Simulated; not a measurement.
**Ag: single-point calculation**

The run: single-point calculation of Ag (8 atoms in the cell). Method and program: DFT PBEsol, scalar-relativistic, plane waves, PAW, no spin polarisation.

The structure derives from an entry of the Crystallography Open Database. It belongs to a series of runs on one base structure; here: the relaxed cell repeated 8 times.

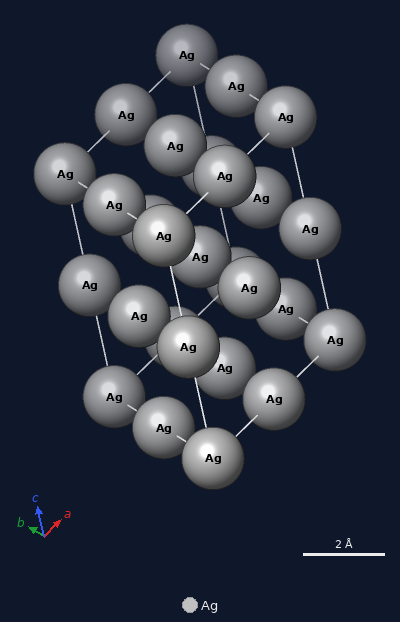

**Figure 1.** The structure (spheres-only view of the cell of the calculation, seen slightly off an axis).

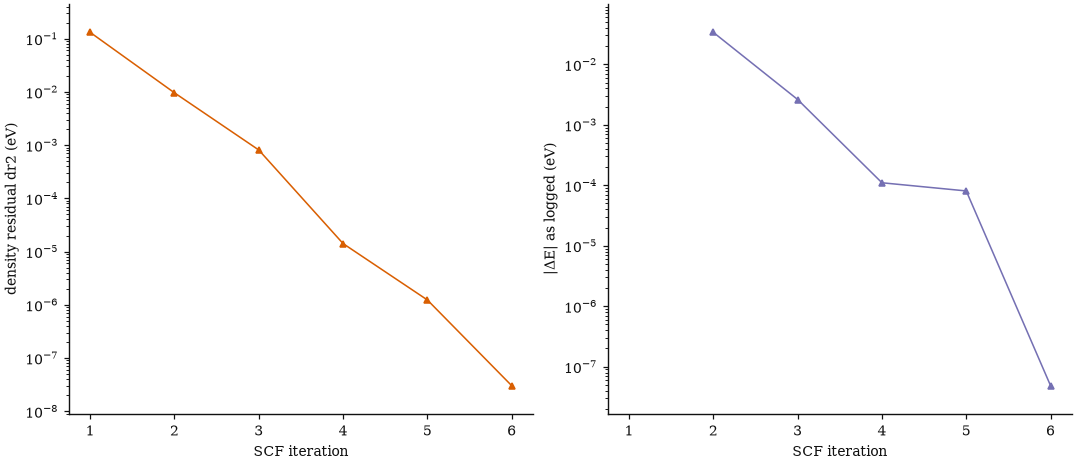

**Figure 2.** Convergence of the self-consistent field: density residual dr2 and size of the energy change against the SCF iteration. The residual falls at every step.

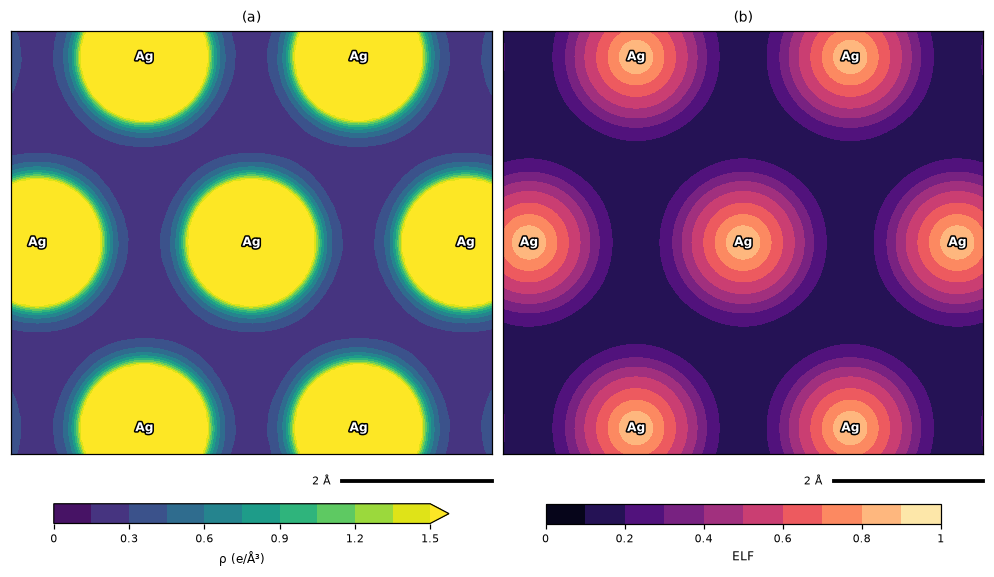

**Figure 3.** (a) valence pseudo-density; (b) electron localisation function on the (100) plane of the calculation cell. The section cuts through Ag sites. Ag–Ag (2.87 Å): the density is about 0.23 e/Å³ at the midpoint; the ELF is about 0.15 at the midpoint (no localised pair between them). Away from the nuclei the density in this plane falls to 0.17 e/Å³ at its lowest. The strong features right at Ag lie inside the PAW spheres (semicore, d or f shells) and say nothing about bonding. In a PAW calculation such maps are meaningful between the atoms, not at the nuclei.

The input that produced these results follows, with the program's output.

**Input**
```yaml
crystal:
  lattice:
    - [0.0, 4.054414069, 4.054414069]
    - [4.054414069, 0.0, 4.054414069]
    - [4.054414069, 4.054414069, 0.0]
  atoms:
    - { symbol: Ag, position: [0.0, 0.0, 0.0] }
    - { symbol: Ag, position: [0.0, 0.0, 0.5] }
    - { symbol: Ag, position: [0.0, 0.5, 0.0] }
    - { symbol: Ag, position: [0.0, 0.5, 0.5] }
    - { symbol: Ag, position: [0.5, 0.0, 0.0] }
    - { symbol: Ag, position: [0.5, 0.0, 0.5] }
    - { symbol: Ag, position: [0.5, 0.5, 0.0] }
    - { symbol: Ag, position: [0.5, 0.5, 0.5] }
basis:
  ecutwfc: 420
kpoints:
  mp_grid: { grid: [14, 14, 14] }
hamiltonian:
  xc: pbesol
scf:
  occupations: { method: gaussian, width: 0.15 }
output:
  forces: true
  stress: true
  eigenvalues: true
  write_density: true
  write_potential: true
  elf: true
  volumetric_format: npy
```

Run as:
```bash
dft run input.yaml --threads 1 --pin off --max-ram 2560MiB --backend cpu --events-out ev --progress --plain --runs-dir out
```

**The program's output**
```
Engine: dft, aarch64-unknown-linux-gnu
Pseudopotentials: kind: paw
Pseudopotential: Ag, paw, valence charge 19, recommended cutoff 420 eV (normal), Ag.paw
Functional definition: PBEsol
  exchange = pbesol_x
  correlation = pbesol_c
Crystal: 8 atoms, lattice volume = 133.295 Å³
Basis set: ecut = 420 eV, 2637 PW (Γ), exchange–correlation on 80×80×80 points (8 copies of the dense FFT grid, shifted against one another)
Bands: 92, of which v1, the nominal top of the filled ones, is band 76 counted from 1 (75 counted from 0)
Symmetry: 384 space group operations
Space group: Fm-3m (ITA 225), of the structure as read, at distance tolerance 5.1e-5 Å
k-points: 104 of 2744
Non-local potential: Ag, projectors of the file, l = 0: 3, l = 1: 2, l = 2: 2, l = 3: 1
PAW form: soft (Blöchl's): semilocal exchange-correlation on the pseudo side does not see the compensation charge
PAW frozen core: Ag, regenerated for the run's functional, and the local potential with it (the file was generated under x = pbe(κ = 0.804, μ = 0.2195149727645171), c = pbe(β = 0.06672455060314922))
PAW one-centre angular grid: Ag, 590 points (default); XC on 64 Gauss nodes
Initial density: superposition of atomic densities (neutral atoms: chi_scale 0, normalization atom), corrected by the library's trained network
Initial wavefunctions: pseudopotential atomic-orbital guess
Functional: x = pbesol(κ = 0.804, μ = 0.12345679012345678), c = pbesol(β = 0.046)
SCF iter   1: F=—  HF=-60178.035148 eV  |F-HF|=—  |Δ(HF+E_count)|=         —  Δρ=1.03e-2  dr2=1.31e-1  ethr=1.77e-3  ⟨swp⟩=4.8  Hψ=28525  notcnv=0  defer=250
preconditioner: auto → Kerker (q_TF=auto, 2.789 Å⁻¹)  [metal: Δε(μ)=0.044 eV  Ē_g=11.063 eV  σ=0.150 eV  W_gap=0.16  n_scr=58 (ndim 8)  ℏωp=30.2 eV  f_vac=0.000  D(μ)=1.74/eV (n_scr^D=8)]
SCF iter   2: F=—  HF=-60178.001353 eV  |F-HF|=—  |Δ(HF+E_count)|=   3.38e-2  Δρ=2.76e-3  dr2=9.58e-3  ethr=8.60e-5  ⟨swp⟩=2.6  Hψ=16767  notcnv=0  defer=347
SCF iter   3: F=—  HF=-60177.998733 eV  |F-HF|=—  |Δ(HF+E_count)|=   2.62e-3  Δρ=1.07e-3  dr2=8.08e-4  ethr=6.30e-6  ⟨swp⟩=2.0  Hψ=11794  notcnv=0  defer=347
SCF iter   4: F=—  HF=-60177.998623 eV  |F-HF|=—  |Δ(HF+E_count)|=   1.10e-4  Δρ=1.48e-4  dr2=1.41e-5  ethr=5.32e-7  ⟨swp⟩=2.8  Hψ=18023  notcnv=0  defer=347
SCF iter   5: F=—  HF=-60177.998542 eV  |F-HF|=—  |Δ(HF+E_count)|=   8.06e-5  Δρ=2.98e-5  dr2=1.23e-6  ethr=9.26e-9  ⟨swp⟩=2.8  Hψ=17190  notcnv=0  defer=347
SCF iter   6: F=-60177.998542 eV  HF=-60177.998542 eV  |F-HF|=4.07e-10  |Δ(HF+E_count)|=   4.85e-8  Δρ=5.20e-6  dr2=3.02e-8  ethr=6.58e-11  ⟨swp⟩=10.9  Hψ=66704  notcnv=0
SCF 1 converged in 6 iterations: F = -60177.998542 eV  dr2 = 3.02e-8
  greatest PAW one-centre occupation: 1.001 electrons in one spin orbital (limit 2), on the Ag atom at site 7 (counted from 0), in its partial waves of l = 0
SCF converged after 6 iterations
Free energy (F): -60177.998542 eV
Harris-Foulkes:  -60177.998542 eV  (|F-HF|=4.07e-10)
Internal energy: -60177.978871 eV  (E = F + TS)
E sigma→0 (E₀):  -60177.988707 eV
Entropy (-TS):   -0.019671 eV (-2.459 meV/atom)
Fermi energy:    17.743296 eV
--- Per-component energies (eV) ---
  E_band       = -1823.322185
  E_kinetic    = 4219.617549
  E_local      = -17261.992758  (includes V_loc(G=0)·N_el)
  E_nonlocal   = 659.295824
  E_hartree    = 7862.097326
  E_xc         = -1470.790224
  E_vxc        = -1876.737773  (∫ρ·V_xc dr)
  E_paw        = -30675.296882  (= ΣΔE_a)
  E_vpaw       = -3287.701984  (= ΣTr[D̂ρ^β])
  E_aug_tail   = 0.002387  (compensation charges beyond the density's cutoff)
  E_ewald      = -23513.494004
  E_core_change = 2.581912  (= ΣΔE_core)
  E_smearing   = -0.019671  (= −TS)
  E_closure    = 0.000000  (closes the sum)
  Σ components = -60177.998542   (vs F -60177.998542, Δ=0.00e0)
--- Forces (eV/Å), atoms counted from 1 ---
  atom   1  Ag     0.00000000    -0.00000000    -0.00000000
  atom   2  Ag     0.00000000    -0.00000000    -0.00000000
  atom   3  Ag     0.00000000    -0.00000000     0.00000000
  atom   4  Ag     0.00000000    -0.00000000     0.00000000
  atom   5  Ag     0.00000000    -0.00000000    -0.00000000
  atom   6  Ag     0.00000000    -0.00000000    -0.00000000
  atom   7  Ag     0.00000000     0.00000000     0.00000000
  atom   8  Ag     0.00000000    -0.00000000     0.00000000
  max |Σ_I F_I| component: 7.64e-28 eV/Å
--- Stress (GPa, compression-positive) ---
       -0.081223      -0.000000      -0.000000
        0.000000      -0.081223      -0.000000
       -0.000000      -0.000000      -0.081223
  P = ⅓ Tr σ = -0.0812 GPa (-0.812 kbar)
--- Band table (eV; the first three rows and the last of 104) ---
  k-point 0: bands = ["-74.2146", "-74.1953", "-74.1953", "-74.1953", "-74.1953", "-74.1889", "-74.1889", "-74.1889", "-37.8000", "-37.8000", "-37.8000", "-37.8000", "-37.7913", "-37.7913", "-37.7913", "-37.6888", "-37.6888", "-37.6888", "-37.6888", "-37.6888", "-37.6888", "-37.6466", "-37.6466", "-37.6466", "-37.6466", "-37.6466", "-37.6466", "-37.6466", "-37.6466", "-37.6193", "-37.6193", "-37.6193", "9.6819", "11.1264", "11.1264", "11.1264", "11.1656", "11.1656", "11.1656", "11.1656", "11.2827", "11.2827", "11.2827", "12.8381", "12.8381", "12.8381", "12.8381", "12.8381", "12.8381", "12.8381", "12.8381", "12.8613", "12.8613", "12.8613", "13.9566", "13.9566", "14.7616", "14.7616", "14.7616", "14.7928", "14.7928", "14.7928", "14.7928", "14.7928", "14.7928", "14.7928", "14.7928", "15.0106", "15.0106", "15.0106", "15.0106", "15.0106", "15.0106", "17.1664", "17.1664", "17.1664", "17.1664", "19.2089", "19.2089", "19.2089", "21.4178", "21.4178", "21.4178", "21.4178", "24.5970", "24.5970", "24.5970", "28.4024", "28.4024", "28.4024", "28.4024", "28.4024"]
  k-point 1: bands = ["-74.2144", "-74.1955", "-74.1952", "-74.1952", "-74.1952", "-74.1890", "-74.1890", "-74.1890", "-37.7991", "-37.7991", "-37.7991", "-37.7978", "-37.7901", "-37.7901", "-37.7901", "-37.6895", "-37.6895", "-37.6895", "-37.6883", "-37.6883", "-37.6883", "-37.6480", "-37.6480", "-37.6480", "-37.6471", "-37.6471", "-37.6471", "-37.6463", "-37.6463", "-37.6216", "-37.6197", "-37.6197", "9.7230", "11.1470", "11.1470", "11.1470", "11.1737", "11.1904", "11.1904", "11.1904", "11.3006", "11.3006", "11.3006", "12.8228", "12.8228", "12.8228", "12.8457", "12.8457", "12.8509", "12.8590", "12.8590", "12.8590", "12.8732", "12.8732", "13.9518", "13.9518", "14.6885", "14.6885", "14.6885", "14.7428", "14.7428", "14.7428", "14.7714", "14.7714", "14.7942", "14.7942", "14.7942", "14.9496", "14.9496", "14.9496", "14.9959", "14.9959", "14.9959", "16.8960", "17.2642", "17.2642", "17.2642", "19.1948", "19.1948", "19.1948", "21.4632", "21.4632", "21.4632", "21.7544", "24.7132", "24.7132", "24.7132", "28.2132", "28.2132", "28.2132", "28.4750", "28.4750"]
  k-point 2: bands = ["-74.2137", "-74.1962", "-74.1950", "-74.1950", "-74.1950", "-74.1892", "-74.1892", "-74.1892", "-37.7963", "-37.7963", "-37.7963", "-37.7912", "-37.7868", "-37.7868", "-37.7868", "-37.6916", "-37.6916", "-37.6916", "-37.6867", "-37.6867", "-37.6867", "-37.6521", "-37.6521", "-37.6521", "-37.6487", "-37.6487", "-37.6487", "-37.6453", "-37.6453", "-37.6283", "-37.6207", "-37.6207", "9.8445", "11.1963", "11.2056", "11.2056", "11.2056", "11.2620", "11.2620", "11.2620", "11.3560", "11.3560", "11.3560", "12.7791", "12.7791", "12.7791", "12.8224", "12.8678", "12.8678", "12.9071", "12.9071", "12.9209", "12.9209", "12.9209", "13.9390", "13.9390", "14.4247", "14.4247", "14.4247", "14.6788", "14.6788", "14.6788", "14.7091", "14.7091", "14.7760", "14.7760", "14.7760", "14.7984", "14.7984", "14.7984", "14.9628", "14.9628", "14.9628", "16.2603", "17.5066", "17.5066", "17.5066", "19.1560", "19.1560", "19.1560", "21.6029", "21.6029", "21.6029", "22.5890", "25.0462", "25.0462", "25.0462", "27.7175", "27.7175", "27.7175", "28.6899", "28.6899"]
  k-point 103: bands = ["-74.2003", "-74.2003", "-74.1993", "-74.1993", "-74.1913", "-74.1913", "-74.1903", "-74.1903", "-37.7517", "-37.7517", "-37.7488", "-37.7488", "-37.7308", "-37.7308", "-37.7303", "-37.7303", "-37.7240", "-37.7240", "-37.7222", "-37.7222", "-37.6737", "-37.6737", "-37.6703", "-37.6703", "-37.6655", "-37.6655", "-37.6635", "-37.6635", "-37.6462", "-37.6462", "-37.6437", "-37.6437", "11.8567", "11.8567", "12.0466", "12.0466", "12.0960", "12.0960", "12.1489", "12.1489", "12.1789", "12.1789", "12.2362", "12.2362", "12.5027", "12.5027", "12.5328", "12.5328", "12.5760", "12.5760", "12.5804", "12.5804", "12.8688", "12.8688", "13.0259", "13.0259", "13.7708", "13.7708", "13.7786", "13.7786", "13.8684", "13.8684", "13.8938", "13.8938", "13.9268", "13.9268", "14.0314", "14.0314", "14.4885", "14.4885", "14.6874", "14.6874", "15.0486", "15.0486", "15.4940", "15.4940", "19.6627", "19.6627", "20.6974", "20.6974", "24.4616", "24.4616", "24.9966", "24.9966", "25.6053", "25.6053", "25.8698", "25.8698", "29.1532", "29.1532", "29.2550", "29.2550"]
```

**Key numbers**

```csv
quantity,value
outcome,converged
space group (tolerance 0.01 Å),Fm-3m (225)
electrons treated,152
free energy,−60177.9985 eV
Fermi energy,17.743 eV
gap on the k-point mesh,none (metallic)
pressure,−0.08 GPa
largest force (length of the vector),under 0.001 eV/Å
hardware,"1 thread of Arm Neoverse V2, 24 GiB of memory available, shared host"
wall time,66 s
peak memory,0.96 GiB
```
